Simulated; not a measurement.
Run report: CrCdF6, single-point calculation (part 1 of 3)

- system: CrCdF6 (R-3, 8 atoms in the cell)
- method: DFT LDA+U, spin-orbit coupling, plane waves, PAW, Ueff = 6 eV on Cr atom 1 d

The structure derives from an entry of the Crystallography Open Database. It belongs to a series of runs on one base structure; here: spin-orbit coupling, direction held. Figures and captions count atoms from 1; the log counts them from 0 in places.

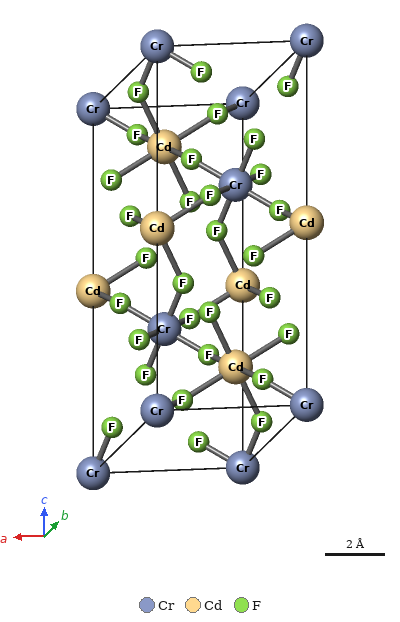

Figure 1. The input geometry (ball-and-stick view of the cell 3 times as large as that of the calculation, set on its symmetry axes, seen at an oblique angle). An atom can appear more than once, as a periodic image.

## Results in brief

```json
{"quantity": "outcome", "value": "converged"}
{"quantity": "space group (tolerance 0.01 Å)", "value": "R-3 (148)"}
{"quantity": "electrons treated", "value": "76"}
{"quantity": "free energy", "value": "−16203.0600 eV"}
{"quantity": "Fermi energy", "value": "3.122 eV"}
{"quantity": "gap on the k-point mesh", "value": "1.47 eV"}
{"quantity": "net moment of the cell", "value": "2.00 μB"}
{"quantity": "integrated absolute moment", "value": "2.40 μB"}
{"quantity": "pressure", "value": "−6.29 GPa"}
{"quantity": "largest force (length of the vector)", "value": "0.464 eV/Å"}
{"quantity": "hardware", "value": "4 threads of Arm Neoverse V2, 24 GiB of memory available, shared host"}
{"quantity": "wall time", "value": "50 s (CPU time 3.3 min)"}
{"quantity": "peak memory", "value": "1.3 GiB"}
```

## Notes

Notes on the run: the SCF threshold is looser than advised for the printed stress. The cell is under a tension of 6.3 GPa at this level, so it is not at its equilibrium volume.

## The input
```yaml
crystal:
  lattice:
    - [2.5699998, 1.48379008, 4.69166987]
    - [-2.5699998, 1.48379008, 4.69166987]
    - [0.0, -2.96758016, 4.69166987]
  atoms:
    - { symbol: Cr, position: [0.0, 0.0, 0.0], spin: 2.0, spin_axis: [0.0, 0.0, 1.0] }
    - { symbol: Cd, position: [0.5, 0.5, 0.5] }
    - { symbol: F, position: [0.22, 0.63, 0.925] }
    - { symbol: F, position: [0.925, 0.22, 0.63] }
    - { symbol: F, position: [0.63, 0.925, 0.22] }
    - { symbol: F, position: [0.78, 0.37, 0.075] }
    - { symbol: F, position: [0.075, 0.78, 0.37] }
    - { symbol: F, position: [0.37, 0.075, 0.78] }
basis:
  ecutwfc: 420
  ecutrho_ratio: 4
kpoints:
  mp_grid: { grid: [5, 5, 5] }
hamiltonian:
  xc: lda
  hubbard:
    sites:
      - { site: 0, l: d, u_eff: 6.0, starting_ns: [{ occupation_matrix: s0 }] }
    occupation_matrices:
      s0:
        spinor_matrix:
          - [[0.02, 0.0], [0.0, 0.0], [0.0, 0.0], [0.0, 0.0], [0.0, 0.0], [0.0, 0.0], [0.0, 0.0], [0.0, 0.0], [0.0, 0.0], [0.0, 0.0]]
          - [[0.0, 0.0], [0.40346, 0.0], [0.0, 0.0], [-0.46563, 0.0], [-0.02092, 0.0], [0.0, 0.0], [0.0, 0.0], [0.0, 0.0], [0.0, 0.0], [0.0, 0.0]]
          - [[0.0, 0.0], [0.0, 0.0], [0.40346, 0.0], [-0.02092, 0.0], [0.46563, 0.0], [0.0, 0.0], [0.0, 0.0], [0.0, 0.0], [0.0, 0.0], [0.0, 0.0]]
          - [[0.0, 0.0], [-0.46563, 0.0], [-0.02092, 0.0], [0.58654, 0.0], [0.0, 0.0], [0.0, 0.0], [0.0, 0.0], [0.0, 0.0], [0.0, 0.0], [0.0, 0.0]]
          - [[0.0, 0.0], [-0.02092, 0.0], [0.46563, 0.0], [0.0, 0.0], [0.58654, 0.0], [0.0, 0.0], [0.0, 0.0], [0.0, 0.0], [0.0, 0.0], [0.0, 0.0]]
          - [[0.0, 0.0], [0.0, 0.0], [0.0, 0.0], [0.0, 0.0], [0.0, 0.0], [0.02, 0.0], [0.0, 0.0], [0.0, 0.0], [0.0, 0.0], [0.0, 0.0]]
          - [[0.0, 0.0], [0.0, 0.0], [0.0, 0.0], [0.0, 0.0], [0.0, 0.0], [0.0, 0.0], [0.02, 0.0], [0.0, 0.0], [0.0, 0.0], [0.0, 0.0]]
          - [[0.0, 0.0], [0.0, 0.0], [0.0, 0.0], [0.0, 0.0], [0.0, 0.0], [0.0, 0.0], [0.0, 0.0], [0.02, 0.0], [0.0, 0.0], [0.0, 0.0]]
          - [[0.0, 0.0], [0.0, 0.0], [0.0, 0.0], [0.0, 0.0], [0.0, 0.0], [0.0, 0.0], [0.0, 0.0], [0.0, 0.0], [0.02, 0.0], [0.0, 0.0]]
          - [[0.0, 0.0], [0.0, 0.0], [0.0, 0.0], [0.0, 0.0], [0.0, 0.0], [0.0, 0.0], [0.0, 0.0], [0.0, 0.0], [0.0, 0.0], [0.02, 0.0]]
    ns_hold: { iters: 8 }
scf:
  occupations: { method: gaussian, width: 0.05 }
  lower_state_search: "off"
  max_iter: 150
output:
  forces: true
  stress: true
  eigenvalues: true
  populations: true
  hubbard: { sites: [{ site: 0, l: d }] }
magnetization:
  noncollinear: true
  spin_orbit: true
  spin_locking: { lock_directions: true }
```

Run as:
```bash
dft run input.yaml --threads 4 --pin off --max-ram 6144MiB --backend cpu --events-out ev --progress --plain --runs-dir out
```

## Output
```
Warning: output.stress: scf.convergence.dr2_threshold = 1e-7 eV (the SCF's general default) is looser than the 8e-10 eV advised for a printed stress (1e-10 eV for each atom of the cell: 8). What an SCF threshold leaves in a stress goes as its square root, and in the free energy as the threshold itself, and one threshold admits the most on a small cell: of the crystals measured, under no hybrid functional and no lock of the moments, on runs that ended without the residual-converged pass, on stresses that held no estimate of that error, the worst erred by over 100 MPa in a component at 1e-7 eV an atom and by under 5 at 1e-10. Set scf.convergence.dr2_threshold to 8e-10 eV or tighter. The threshold is an SCF's pass mark: one that does not reach it within its budget of iterations ends unconverged, or closes short of it on a stop that the run arms, and scf.convergence.dr2_threshold's page says what that costs each kind of run
Warning: output.stress: the lock of the moments that magnetization.spin_locking holds to the close lets an SCF meet its threshold on dr2 anywhere within the lock's freeze window, and the stress can move with the moments there: no threshold on dr2 bounds that. The window is the square root of the freeze energy over magnetization.spin_locking.lambda. Set magnetization.spin_locking.freeze_energy_tol to 1e-7 of magnetization.spin_locking.lambda or tighter (1e-7 eV at magnetization.spin_locking.lambda's default), and hold the SCF's own gates tight with it: the threshold on dr2 and, on a non-collinear run, whose gate on the magnetisation can be let go, scf.convergence.magnetization_residual_energy_tol, under 2e-7 eV over the cell's volume in cubic angstroms (a run under these bars is not thereby shown to hold its stress)
Cr: projections on atomic orbitals take those of the free atom [Ne] 3s2 3p6 3d5 4s1, of charge +0.00 (hamiltonian.pseudopotentials.projection_atoms); the dataset's partial waves leave at most 4.0e-10 of an orbital's norm unspanned inside its sphere
Cd: projections on atomic orbitals take those of the free atom [Ar 3d10] 4s2 4p6 4d10 5s2, of charge +0.00 (hamiltonian.pseudopotentials.projection_atoms); the dataset's partial waves leave at most 9.2e-8 of an orbital's norm unspanned inside its sphere
F: projections on atomic orbitals take those of the free atom [He] 2s2 2p5, of charge +0.00 (hamiltonian.pseudopotentials.projection_atoms); the dataset's partial waves leave at most 2.6e-12 of an orbital's norm unspanned inside its sphere
Engine: dft, aarch64-unknown-linux-gnu
Pseudopotentials: kind: paw_fr
Pseudopotential: Cr, paw_fr, valence charge 14, recommended cutoff 420 eV (normal), Cr.paw#standard-fr
Pseudopotential: Cd, paw_fr, valence charge 20, recommended cutoff 420 eV (normal), Cd.paw#standard-fr
Pseudopotential: F, paw_fr, valence charge 7, recommended cutoff 420 eV (normal), F.paw#standard-fr
Functional definition: SPW92
  exchange = slater_x
  correlation = pw_c
Crystal: 8 atoms, lattice volume = 107.346 Å³
Basis set: ecut = 420 eV, 2109 PW (Γ)
Bands: 92, of which v1, the nominal top of the filled ones, is band 76 counted from 1 (75 counted from 0)
Symmetry: 6 space group operations
Magnetic group: BNS 148.17 (UNI 1247), of the structure as read, at distance tolerance 4.8e-5 Å
k-points: 23 of 125
Projection manifold: j_resolved (fully-relativistic pseudo-atomic orbitals)
Non-local potential: Cr, projectors of the file, l = 0: 3, l = 1: 4, l = 2: 6, l = 3: 2
Non-local potential: Cd, projectors of the file, l = 0: 3, l = 1: 4, l = 2: 4, l = 3: 2
Non-local potential: F, projectors of the file, l = 0: 2, l = 1: 4, l = 2: 2
PAW form: soft (Blöchl's): semilocal exchange-correlation on the pseudo side does not see the compensation charge
PAW frozen core: Cr, regenerated for the run's functional, and the local potential with it (the file was generated under x = pbe(κ = 0.804, μ = 0.2195149727645171), c = pbe(β = 0.06672455060314922))
PAW frozen core: Cd, regenerated for the run's functional, and the local potential with it (the file was generated under x = pbe(κ = 0.804, μ = 0.2195149727645171), c = pbe(β = 0.06672455060314922))
PAW frozen core: F, regenerated for the run's functional, and the local potential with it (the file was generated under x = pbe(κ = 0.804, μ = 0.2195149727645171), c = pbe(β = 0.06672455060314922))
PAW one-centre angular grid: Cr, 590 points (default); XC on 64 Gauss nodes
PAW one-centre angular grid: Cd, 590 points (default); XC on 64 Gauss nodes
PAW one-centre angular grid: F, 110 points (default); XC on 64 Gauss nodes
Initial density: superposition of atomic densities (chi_scale 0.1, normalization cell, long waves kept (reshape's long-wave potential 0.12 eV rms))
Starting moments: Σ|m| = 2 μB on 1 of 8 sites
Initial wavefunctions: pseudopotential atomic-orbital guess
Functional: x = slater, c = lda
```
